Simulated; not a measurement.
# B$_{2}$O: what the fields show

Input

```
crystal:
  lattice:
    - [2.5215848518, 0.0, 0.0]
    - [-1.2607924259, 2.1837565395, 0.0]
    - [0.0, 0.0, 9.5864409761]
  atoms:
    - { symbol: B, position: [0.0, 0.0, 0.4099026039] }
    - { symbol: B, position: [0.0, 0.0, 0.5900973961] }
    - { symbol: B, position: [0.6666666667, 0.3333333333, 0.0449698764] }
    - { symbol: B, position: [0.3333333333, 0.6666666667, 0.9550301236] }
    - { symbol: O, position: [0.6666666667, 0.3333333333, 0.3525784977] }
    - { symbol: O, position: [0.3333333333, 0.6666666667, 0.6474215023] }
basis:
  ecutwfc: 520.0
kpoints:
  mp_grid: { grid: [18, 18, 4] }
hamiltonian:
  xc: pbe
  dispersion: d3bj
scf:
  occupations: { method: gaussian, width: 0.15 }
output:
  forces: true
  stress: true
  eigenvalues: true
  write_density: true
  write_potential: true
  elf: true
  volumetric_format: npy
```

Launched as:

```sh
dft run input.yaml --threads 2 --pin off --max-ram 4096MiB --backend cpu --events-out ev --progress --plain --runs-dir out
```

Below, planes, directions and counts refer to the conventional cell (a = 2.52 Å, b = 2.52 Å, c = 9.59 Å, α = 90.00°, β = 90.00°, γ = 120.00°).

Space group P-3m1; changed on purpose from its base cell (shift of B3 along [0 0 1], its symmetry partners moved alike: +0.151 A in the relaxed cell; volume per atom at fixed shape 8.7980); not relaxed (largest force 1.5 eV/Å); computed pressure about −6 GPa in this cell.

Level of theory: DFT PBE+D3(BJ), scalar-relativistic, plane waves, PAW.

Core electrons are frozen (PAW), and the valence fields are smoothed inside the atomic spheres.

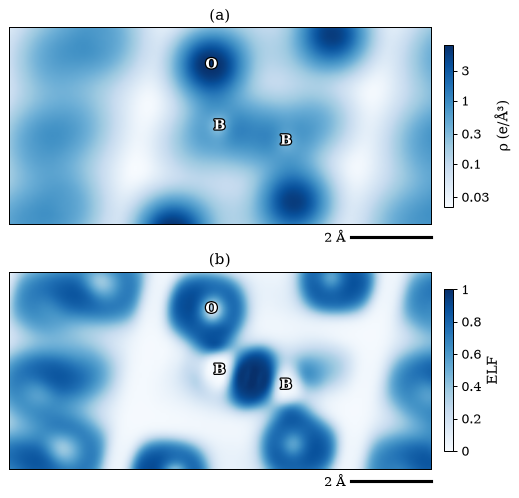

Figure 1. (a) valence electron density; (b) electron localisation function on the (111) plane of the conventional cell.

### What do the fields say about this system?

The plane passes through B and O nuclei. Atoms just off the plane (B, 0.5 Å away and O, 0.3 Å away) can leave unmarked features too. B–O (1.56 Å): ρ is about 1.4 e/Å³ halfway; the ELF peaks at about 0.90 between the atoms. Between the atoms the lowest density in this plane is 0.02 e/Å³. The ELF also peaks beside O, away from the bonds: lone-pair regions.

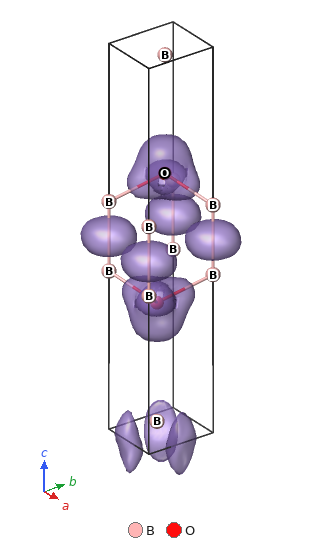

Figure 2. Isosurface of the ELF at 0.75 (purple), seen slightly off an axis. Only the valence region is drawn (cores and ρ < 0.01 e/Å³ removed). Sticks mark near contacts.

### Describe the localisation domains.

The ELF exceeds this value in four regions between bonded B–B atoms and two regions on O in which the atom's valence shell and bonds are merged, counted in one cell of 6 atoms. Regions shared between cells count once. Along the contacts the grid gives the following. B–B (1.69 Å): the ELF peaks at about 0.85 between the atoms.

### Metal or insulator at this level of theory?

It is gapless in this calculation (a metal or semimetal).

Timing: the PBE+D3(BJ) single point behind this (6 atoms in its input) took 7.2 s of wall time on 2 threads of Arm Neoverse V1, with a peak memory of 0.42 GiB. The host was shared, so the time is rough. The program was a development build.
